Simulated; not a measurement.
# How λ of Cu changes with the meshes

Copper (Cu) in the cubic space group Fm3̄m, a = 3.630 Å. Computed with PBE. λ is the coupling constant of electrons and phonons, and the mesh of the coupling is the one on which the scattering of electrons was summed.

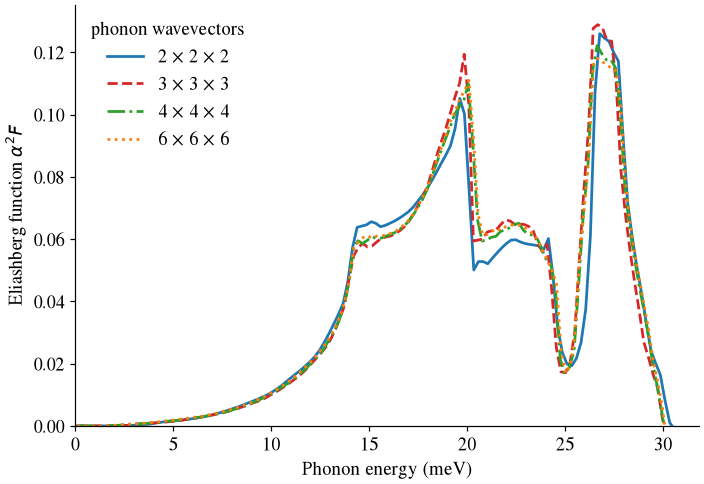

| phonon wavevectors | k-points | mesh of the coupling | λ | resistivity at 300 K (μΩ cm) |
| --- | --- | --- | --- | --- |
| 2 × 2 × 2 | 8 × 8 × 8 | 12 × 12 × 12 | 0.122 | 1.87 |
| 3 × 3 × 3 | 12 × 12 × 12 | 16 × 16 × 16 | 0.123 | 1.83 |
| 4 × 4 × 4 | 12 × 12 × 12 | 20 × 20 × 20 | 0.124 | 1.83 |
| 6 × 6 × 6 | 18 × 18 × 18 | 24 × 24 × 24 | 0.127 | 1.82 |

From the coarsest to the finest set of meshes λ goes from 0.122 to 0.127; the last step changes it by 1.9 %. The table tells which of the meshes change from run to run. Halving the mesh of the coupling within the last run changes λ by 2 %, so it is settled no better than that. How far the last value still is from that of endlessly fine meshes can't be read off these runs.

Measured cost of the runs behind these results (DFPT phonons and electron-phonon coupling, PBE, Cu, 1 atom, cutoff 420 eV), all on 4 threads of Arm Neoverse V2, shared host:

| k-mesh | q-mesh | dense mesh | wall time |
| --- | --- | --- | --- |
| 8×8×8 | 2×2×2 | 12×12×12 | 7.4 s |
| 12×12×12 | 3×3×3 | 16×16×16 | 48 s |
| 12×12×12 | 4×4×4 | 20×20×20 | 2 min |
| 18×18×18 | 6×6×6 | 24×24×24 | 11 min |
